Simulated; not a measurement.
# Structure of Ba₂EuNbO₆

Ba₂EuNbO₆ in the cubic space group Fm3̄m, a = 8.428 Å. Cell and atoms were relaxed with PBEsol with D3(BJ) dispersion.

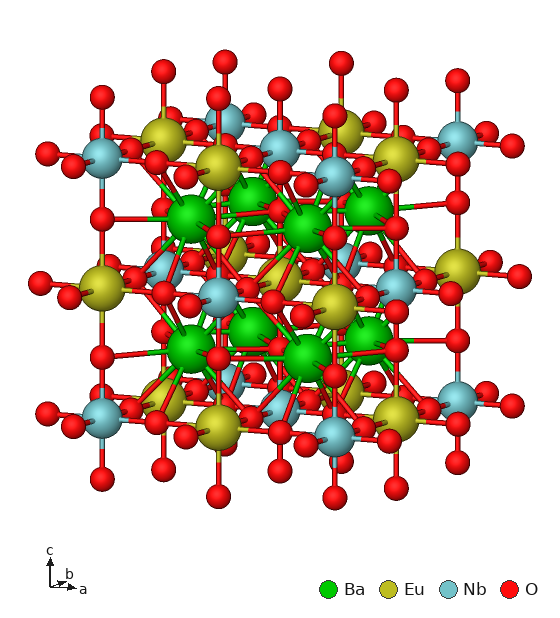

Atoms beyond the cell are drawn where they complete the neighbours of those inside.

**By how many O atoms is Ba surrounded, and in which shape?** Twelve O, at the corners of a cuboctahedron, 2.98 Å away.

**By how many O atoms is Eu surrounded, and in which shape?** Six O, at the corners of a regular octahedron, 2.24 Å away.

**How many O atoms surround each Nb, and how are they arranged?** Six O, at the corners of a regular octahedron, 1.98 Å away.

**And seen from O: to which atoms is it bound?** To four Ba, one Eu and one Nb.

Whether Ba₂EuNbO₆ takes this structure at room conditions isn't tested here.

Cost of the run (cell relaxation, PBEsol+D3(BJ), spin-polarised, Ba2EuNbO6, 10 atoms, k-mesh 6×6×6, cutoff 420 eV): 44 s of wall time on 8 threads of Intel Xeon at 2.70GHz, shared host.
